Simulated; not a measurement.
Molecular dynamics of C₈F₁₂Mo₂O₈ (part 1 of 3)

The run: molecular dynamics of C₈F₁₂Mo₂O₈ (Mo2(O2CCF3)4). Method and program: RKS BLYP-d3bjatm/def2-SVP.

The geometry comes from this level: PBE-D4/def2-SVP. Figures and captions count atoms from 1; the log counts them from 0 in places.

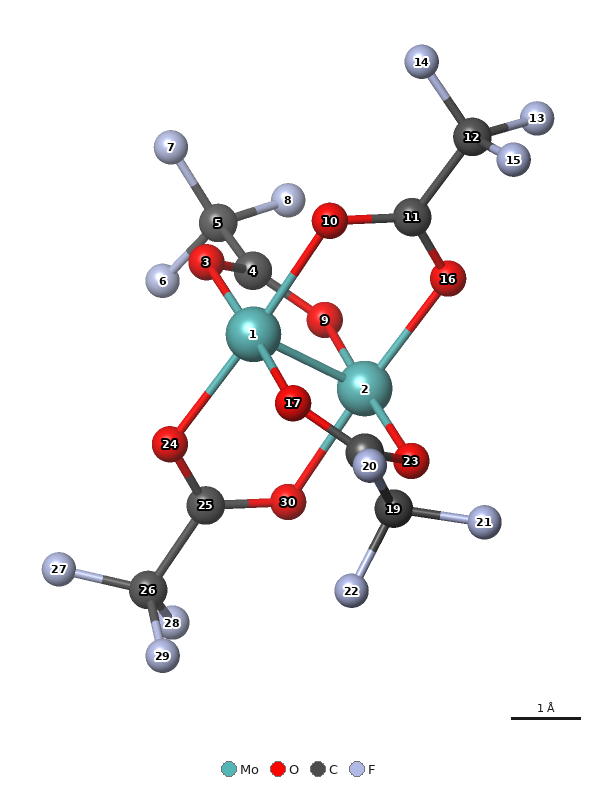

*The starting structure (ball-and-stick view, seen at a tilt; atoms are numbered from 1 in the order of the input). Sticks mark near contacts.*

Bond lengths as drawn: C–C 1.54 Å, C–F 1.34 to 1.35 Å, C–O 1.28 Å, Mo–Mo 2.11 Å and Mo–O 2.09 Å.

Input
```yaml
crystal:
  periodic: [false, false, false]
  atoms:
    - {symbol: Mo, position_ang: [0.981765, -0.029053, -0.391379]}
    - {symbol: Mo, position_ang: [-0.983065, 0.100518, 0.370565]}
    - {symbol: O, position_ang: [1.607105, 1.594396, 0.759481]}
    - {symbol: C, position_ang: [0.725691, 2.135008, 1.506471]}
    - {symbol: C, position_ang: [1.156754, 3.288434, 2.428795]}
    - {symbol: F, position_ang: [1.545257, 2.777638, 3.617809]}
    - {symbol: F, position_ang: [2.184766, 3.964362, 1.896665]}
    - {symbol: F, position_ang: [0.137152, 4.133752, 2.638892]}
    - {symbol: O, position_ang: [-0.483156, 1.732336, 1.569290]}
    - {symbol: O, position_ang: [0.528717, 1.261388, -1.965920]}
    - {symbol: C, position_ang: [-0.665662, 1.707358, -2.010112]}
    - {symbol: C, position_ang: [-1.062538, 2.612432, -3.189279]}
    - {symbol: F, position_ang: [-2.047931, 3.449482, -2.834527]}
    - {symbol: F, position_ang: [-0.010537, 3.327626, -3.613204]}
    - {symbol: F, position_ang: [-1.498324, 1.840547, -4.208887]}
    - {symbol: O, position_ang: [-1.561396, 1.398857, -1.155818]}
    - {symbol: O, position_ang: [0.483168, -1.665068, -1.585544]}
    - {symbol: C, position_ang: [-0.724589, -2.070355, -1.519909]}
    - {symbol: C, position_ang: [-1.120135, -3.317686, -2.329092]}
    - {symbol: F, position_ang: [-0.389586, -3.407529, -3.449792]}
    - {symbol: F, position_ang: [-2.420234, -3.279957, -2.654352]}
    - {symbol: F, position_ang: [-0.894967, -4.417721, -1.577981]}
    - {symbol: O, position_ang: [-1.606589, -1.527182, -0.775423]}
    - {symbol: O, position_ang: [1.560716, -1.326076, 1.136772]}
    - {symbol: C, position_ang: [0.666382, -1.630757, 1.993684]}
    - {symbol: C, position_ang: [1.027709, -2.631974, 3.104642]}
    - {symbol: F, position_ang: [2.336496, -2.575132, 3.388563]}
    - {symbol: F, position_ang: [0.325385, -2.376595, 4.218288]}
    - {symbol: F, position_ang: [0.730745, -3.880951, 2.684528]}
    - {symbol: O, position_ang: [-0.529100, -1.188099, 1.946762]}
basis:
  gaussian: {orbitals: def2-SVP, fitting: {mean_field: def2-universal-jkfit}}
hamiltonian: {xc: {name: BLYP}, dispersion: d3bjatm}
md: {timestep: 0.5 fs, n_steps: 15, ensemble: nvt_langevin, temperature: 300, initial_velocities: maxwell_boltzmann, friction: 0.01, seed: 198}
scf: {omitted_lower_state_checks: [starts]}
```

Hardware: 2 CPU threads, shared host.

Launched with:
```bash
dft run in.yaml --threads 2 --pin off --events-out ev --progress --plain --max-ram 32768MiB --backend cuda --devices 0, --max-vram 18GiB
```

The program's output
```
Functional definition: BLYP
  name "BLYP"
  cite "Becke, Phys. Rev. A 38, 3098 (1988) doi:10.1103/PhysRevA.38.3098"
  cite "Lee, Yang & Parr, Phys. Rev. B 37, 785 (1988) doi:10.1103/PhysRevB.37.785"
  parameter beta = 0.0042
  parameter a = 0.04918
  parameter b = 0.132
  parameter c = 0.2533
  parameter d = 0.349
  exchange = b88_x(beta = beta)
  correlation = lyp_c(a = a, b = b, c = c, d = d)
these checks for a lower state are left out or cut short: starts
2650 factors; integrals over basis functions are off by at most 8.5e-2 eV
mean field evaluation 1: about -60916.7545 eV, gradient 1.3e2 eV
mean field evaluation 2: about -60831.6569 eV, gradient 2.6e2 eV
mean field evaluation 4: about -60944.0269 eV, gradient 1.3e1 eV
mean field evaluation 8: about -60944.4129 eV, gradient 5.3e-1 eV
mean field evaluation 16: about -60944.4034 eV, gradient 1.9e-3 eV
mean field -60944.40337637 eV, -2239.6655144811 hartree, gradient 7.8e-5 eV, S^2 0.000000; 0 other end points of the search recorded, 0 dependent functions left out
the calculation of the forces begins
reference -60944.40393746 eV, -2239.6655351010 hartree; 124, 124 occupied and 330, 330 virtual orbitals, 2650 factors
md step     0: t =     0.00 fs  T =   290.0 K  F+E_penalty+E_count = -60947.04127524 eV  E_kin = 1.124562 eV  (36 SCF iters)
these checks for a lower state are left out or cut short: starts, cluster_reference, orbital_swaps, neighbouring_geometries, increment
2650 factors; integrals over basis functions are off by at most 8.6e-2 eV
mean field -60944.40005020 eV, -2239.6653922467 hartree, gradient 7.7e-5 eV, S^2 0.000000; 0 other end points of the search recorded, 0 dependent functions left out
[... from here on the field's lines of each further geometry are left out, up to the last ...]
md step     1: t =     0.50 fs  T =   284.3 K  F+E_penalty+E_count = -60947.03815744 eV  E_kin = 1.102357 eV  (33 SCF iters, 3 dispersion substeps)
md step     2: t =     1.00 fs  T =   267.2 K  F+E_penalty+E_count = -60947.02856010 eV  E_kin = 1.036089 eV  (33 SCF iters, 3 dispersion substeps)
md step     3: t =     1.50 fs  T =   263.8 K  F+E_penalty+E_count = -60947.01314917 eV  E_kin = 1.023148 eV  (33 SCF iters, 3 dispersion substeps)
md step     4: t =     2.00 fs  T =   257.4 K  F+E_penalty+E_count = -60946.99247617 eV  E_kin = 0.998112 eV  (33 SCF iters, 3 dispersion substeps)
md step     5: t =     2.50 fs  T =   246.8 K  F+E_penalty+E_count = -60946.96802565 eV  E_kin = 0.957099 eV  (33 SCF iters, 3 dispersion substeps)
md step     6: t =     3.00 fs  T =   241.6 K  F+E_penalty+E_count = -60946.94036611 eV  E_kin = 0.936882 eV  (33 SCF iters, 3 dispersion substeps)
md step     7: t =     3.50 fs  T =   230.4 K  F+E_penalty+E_count = -60946.91010831 eV  E_kin = 0.893408 eV  (34 SCF iters, 3 dispersion substeps)
md step     8: t =     4.00 fs  T =   233.9 K  F+E_penalty+E_count = -60946.87824961 eV  E_kin = 0.907198 eV  (34 SCF iters, 3 dispersion substeps)
md step     9: t =     4.50 fs  T =   229.8 K  F+E_penalty+E_count = -60946.84570170 eV  E_kin = 0.891081 eV  (34 SCF iters, 3 dispersion substeps)
md step    10: t =     5.00 fs  T =   217.2 K  F+E_penalty+E_count = -60946.81384517 eV  E_kin = 0.842132 eV  (34 SCF iters, 3 dispersion substeps)
md step    11: t =     5.50 fs  T =   214.3 K  F+E_penalty+E_count = -60946.78415528 eV  E_kin = 0.830845 eV  (34 SCF iters, 3 dispersion substeps)
md step    12: t =     6.00 fs  T =   211.3 K  F+E_penalty+E_count = -60946.75665213 eV  E_kin = 0.819431 eV  (34 SCF iters, 3 dispersion substeps)
md step    13: t =     6.50 fs  T =   206.5 K  F+E_penalty+E_count = -60946.73071321 eV  E_kin = 0.800657 eV  (34 SCF iters, 3 dispersion substeps)
md step    14: t =     7.00 fs  T =   199.6 K  F+E_penalty+E_count = -60946.70743039 eV  E_kin = 0.774157 eV  (34 SCF iters, 3 dispersion substeps)
the calculation of the forces begins
reference -60944.04840251 eV, -2239.6524694324 hartree; 124, 124 occupied and 330, 330 virtual orbitals, 2650 factors
these checks for a lower state are left out or cut short: starts
2650 factors; integrals over basis functions are off by at most 8.6e-2 eV
mean field -60944.04784216 eV, -2239.6524488401 hartree, gradient 8.2e-5 eV, S^2 0.000000; 0 other end points of the search recorded, 0 dependent functions left out
the calculation of the forces begins
reference -60944.04840251 eV, -2239.6524694324 hartree; 124, 124 occupied and 330, 330 virtual orbitals, 2650 factors
md step    15: t =     7.50 fs  T =   203.9 K  F+E_penalty+E_count = -60946.68691913 eV  E_kin = 0.790705 eV  (16 SCF iters, 3 dispersion substeps)
```

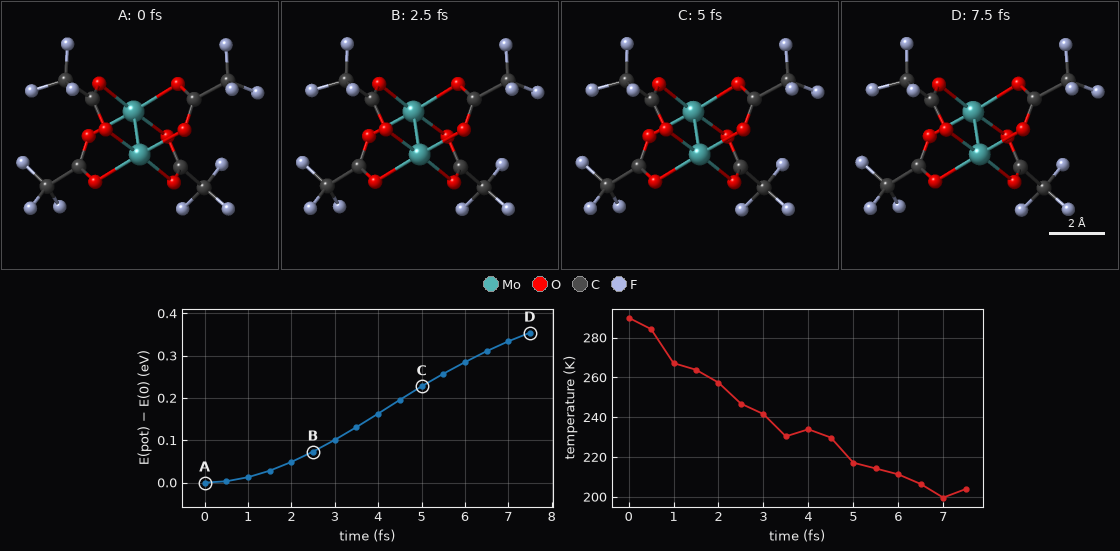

*Frames of the molecular dynamics (ball-and-stick, seen at a tilt) above the curves, on which the letters mark them.*

The trajectory kept here has 16 frames over 7.5 fs. The temperature starts at 290 K, ranges from 200 to 290 K and averages 215 K over the second half. The potential energy ends 0.354 eV above its first value. After an unweighted best fit of the last frame on the first, the root-mean-square displacement is 0.04 Å, and F22 has moved furthest (0.06 Å).

```
Total energy: -60946.68747948 eV, -2239.7494537223 hartree
Atom 0 at     0.964435    -0.032904    -0.390163 Å, force     1.449447     0.145366    -0.544520 eV/Å
Atom 1 at    -0.980835     0.069244     0.383414 Å, force    -1.202049     0.968189    -0.231962 eV/Å
Atom 2 at     1.631306     1.626878     0.732337 Å, force     0.136842    -0.585803     0.047721 eV/Å
Atom 3 at     0.761690     2.102859     1.527020 Å, force    -1.396739     0.239646    -0.798372 eV/Å
Atom 4 at     1.149444     3.275704     2.382651 Å, force    -0.223265     1.151910     1.867692 eV/Å
Atom 5 at     1.517127     2.818521     3.599764 Å, force     0.491194    -0.720071     0.565079 eV/Å
Atom 6 at     2.188544     3.935453     1.872297 Å, force     0.188303     0.422938    -0.480894 eV/Å
Atom 7 at     0.134096     4.152328     2.677719 Å, force     0.176140    -0.321959    -1.058473 eV/Å
Atom 8 at    -0.463392     1.699684     1.576644 Å, force     0.507266     0.125049     0.355833 eV/Å
Atom 9 at     0.531650     1.298044    -1.911239 Å, force    -0.527758     0.408875    -0.724520 eV/Å
Atom 10 at    -0.677653     1.736094    -2.011961 Å, force    -0.172144    -0.774231     1.021338 eV/Å
Atom 11 at    -1.075812     2.641350    -3.189279 Å, force    -0.351563    -0.445399     0.769039 eV/Å
Atom 12 at    -2.056633     3.469406    -2.810915 Å, force    -0.530918     0.415751     0.160965 eV/Å
Atom 13 at    -0.046458     3.346880    -3.595185 Å, force     1.297512     0.908080    -0.500775 eV/Å
Atom 14 at    -1.514293     1.898808    -4.213153 Å, force    -0.336426    -0.609840    -0.596789 eV/Å
Atom 15 at    -1.592166     1.389298    -1.163484 Å, force     0.510677     0.236810    -0.493941 eV/Å
Atom 16 at     0.464020    -1.655883    -1.604418 Å, force     0.590213    -0.013951    -0.038122 eV/Å
Atom 17 at    -0.731876    -2.080952    -1.521192 Å, force     0.101697    -0.275383    -0.427285 eV/Å
Atom 18 at    -1.109877    -3.330869    -2.334663 Å, force     0.744870    -0.044938    -0.140814 eV/Å
Atom 19 at    -0.358066    -3.399051    -3.465906 Å, force    -0.104993    -0.159757     0.375918 eV/Å
Atom 20 at    -2.394725    -3.265097    -2.706149 Å, force    -0.243098    -0.509407     0.282679 eV/Å
Atom 21 at    -0.835572    -4.446380    -1.560777 Å, force    -0.576693     0.618254    -0.638939 eV/Å
Atom 22 at    -1.599097    -1.525392    -0.781728 Å, force    -0.766628    -0.287436     0.249078 eV/Å
Atom 23 at     1.565566    -1.305311     1.131700 Å, force     0.298989    -0.304505     0.268922 eV/Å
Atom 24 at     0.679187    -1.622323     2.000605 Å, force    -0.001820    -0.109423    -0.442625 eV/Å
Atom 25 at     1.005859    -2.632797     3.093474 Å, force     1.455917    -0.462872     0.919929 eV/Å
Atom 26 at     2.363921    -2.566089     3.375130 Å, force    -0.991935    -0.129596    -0.291073 eV/Å
Atom 27 at     0.346729    -2.385955     4.244237 Å, force    -0.136337     0.089831    -0.290663 eV/Å
Atom 28 at     0.720186    -3.908034     2.704830 Å, force     0.011875     0.474098    -0.089659 eV/Å
Atom 29 at    -0.516487    -1.184464     1.902062 Å, force    -0.398576    -0.450227     0.905234 eV/Å
Dipole moment:    -0.066061    -0.007380    -0.135387 e Å
Checks for a lower state left out: starts
```

Trajectory as extended XYZ (Å, eV, eV/Å), 16 frames, from step=0 to step=15
```
30
Properties=species:S:1:pos:R:3:forces:R:3 step=0 time_fs=0.0 energy=-60947.04128 temperature=290.0
Mo    0.9818   -0.0291   -0.3914    0.7196  -0.0466  -0.2758
Mo   -0.9831    0.1005    0.3706   -0.7196   0.0465   0.2747
O     1.6071    1.5944    0.7595    0.2114   0.0177  -0.0510
C     0.7257    2.1350    1.5065    0.0784   0.2459   0.1571
C     1.1568    3.2884    2.4288   -0.0549  -0.1387  -0.1206
F     1.5453    2.7776    3.6178    0.1099  -0.1328   0.3324
F     2.1848    3.9644    1.8967    0.2830   0.2061  -0.1321
F     0.1372    4.1338    2.6389   -0.2687   0.2513   0.0674
O    -0.4832    1.7323    1.5693   -0.1871   0.0433   0.1034
O     0.5287    1.2614   -1.9659    0.1879   0.0083  -0.1107
C    -0.6657    1.7074   -2.0101   -0.0711   0.2000  -0.2143
C    -1.0625    2.6124   -3.1893    0.0510  -0.1070   0.1508
F    -2.0479    3.4495   -2.8345   -0.2706   0.2455   0.0786
F    -0.0105    3.3276   -3.6132    0.2781   0.2124  -0.1308
F    -1.4983    1.8405   -4.2089   -0.1222  -0.2074  -0.2871
O    -1.5614    1.3989   -1.1558   -0.2108   0.0360   0.0432
O     0.4832   -1.6651   -1.5855    0.1897  -0.0450  -0.0978
C    -0.7246   -2.0704   -1.5199   -0.0857  -0.2248  -0.1791
C    -1.1201   -3.3177   -2.3291    0.0469   0.1594   0.0950
F    -0.3896   -3.4075   -3.4498    0.1885  -0.0412  -0.3203
F    -2.4202   -3.2800   -2.6544   -0.3586  -0.0070  -0.1061
F    -0.8950   -4.4177   -1.5780    0.0593  -0.3101   0.2010
O    -1.6066   -1.5272   -0.7754   -0.2098  -0.0205   0.0564
O     1.5607   -1.3261    1.1368    0.2085  -0.0414  -0.0492
C     0.6664   -1.6308    1.9937    0.0794  -0.1744   0.2316
C     1.0277   -2.6320    3.1046   -0.0421   0.1295  -0.1343
F     2.3365   -2.5751    3.3886    0.3605   0.0024   0.0989
F     0.3254   -2.3766    4.2183   -0.1813   0.0564   0.3219
F     0.7307   -3.8810    2.6845   -0.0790  -0.3498  -0.1091
O    -0.5291   -1.1881    1.9468   -0.1903  -0.0141   0.1059
30
Properties=species:S:1:pos:R:3:forces:R:3 step=1 time_fs=0.5 energy=-60947.03816 temperature=284.3
Mo    0.9802   -0.0295   -0.3912    0.7977  -0.0258  -0.2954
Mo   -0.9826    0.0982    0.3716   -0.7707   0.1281   0.2366
O     1.6079    1.5968    0.7573    0.2400  -0.0375  -0.0538
C     0.7286    2.1325    1.5088   -0.0427   0.2482   0.0583
C     1.1568    3.2869    2.4246   -0.0830   0.0084   0.0766
F     1.5435    2.7809    3.6168    0.1374  -0.1717   0.3265
F     2.1853    3.9632    1.8946    0.2621   0.2010  -0.1562
F     0.1368    4.1350    2.6415   -0.2064   0.1800  -0.0259
O    -0.4814    1.7305    1.5689   -0.1560   0.0466   0.1432
O     0.5291    1.2638   -1.9620    0.1231   0.0443  -0.1639
C    -0.6664    1.7097   -2.0109   -0.0939   0.1165  -0.0831
C    -1.0634    2.6157   -3.1903   -0.0015  -0.1833   0.2608
F    -2.0491    3.4508   -2.8329   -0.2867   0.2720   0.0809
F    -0.0136    3.3283   -3.6120    0.3852   0.3013  -0.1782
F    -1.4996    1.8454   -4.2087   -0.1481  -0.2504  -0.3411
O    -1.5633    1.3980   -1.1556   -0.1357   0.0653  -0.0369
O     0.4819   -1.6655   -1.5868    0.2756  -0.0066  -0.0940
C    -0.7245   -2.0695   -1.5205   -0.1363  -0.3114  -0.2157
C    -1.1209   -3.3182   -2.3295    0.1827   0.1448   0.1003
F    -0.3874   -3.4066   -3.4503    0.1582  -0.0485  -0.2771
F    -2.4181   -3.2793   -2.6575   -0.4010  -0.0423  -0.0898
F    -0.8906   -4.4196   -1.5768    0.0031  -0.2237   0.1379
O    -1.6055   -1.5264   -0.7763   -0.2678  -0.0229   0.0850
O     1.5618   -1.3240    1.1360    0.1571  -0.0795   0.0204
C     0.6663   -1.6300    1.9940    0.1586  -0.1592   0.1372
C     1.0247   -2.6312    3.1025    0.1630   0.0467   0.0000
F     2.3388   -2.5748    3.3873    0.1914   0.0076   0.0488
F     0.3265   -2.3775    4.2198   -0.1801   0.0656   0.2661
F     0.7306   -3.8827    2.6858   -0.0866  -0.2871  -0.1176
O    -0.5282   -1.1876    1.9438   -0.2387  -0.0267   0.1499
```

Timing: the run behind this (30 atoms in its input) took 91 s (wall time) on one NVIDIA H100 GPU, with 2 threads of AMD EPYC 7R13. The machine and GPU were shared, so the time is rough. The program was a development build.
